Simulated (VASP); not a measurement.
# The crystal structure of CdTe

CdTe (space group F4̄3m, No. 216), a = 6.452 Å. The picture shows the structure after relaxing cell and atoms with PBEsol in VASP.

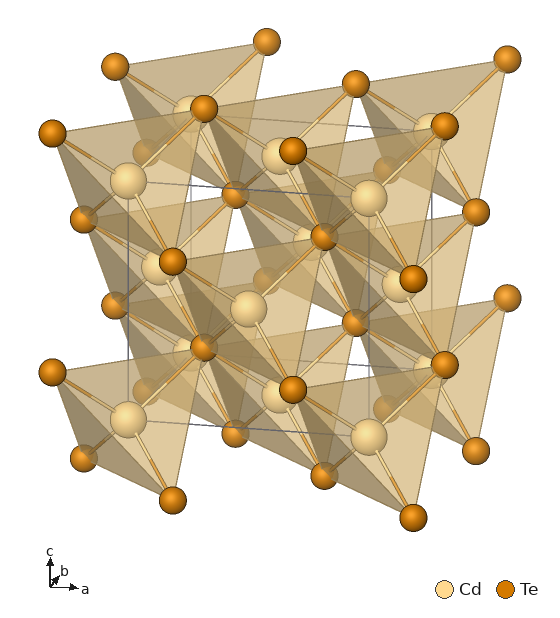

The Cd atoms sit inside the shaded polyhedra. The frame is the conventional cell. Atoms beyond the cell are drawn where they complete the neighbours of those inside.

Each Cd has four Te neighbours, 2.79 Å away, at the corners of a regular tetrahedron. The CdTe₄ tetrahedra share corners with one another. Each Te is bound to four Cd. The bonds link all atoms into one three-dimensional net.

The conventional cell holds 4 formula units in 268.6 Å³, which makes a density of 5.93 g/cm³.

Run time: 5.2 s on 4 MPI ranks of Intel Xeon 6975P-C (Granite Rapids), shared host (VASP, cell relaxation, PBEsol, CdTe, 2 atoms, k-mesh 6×6×6, cutoff 270 eV).
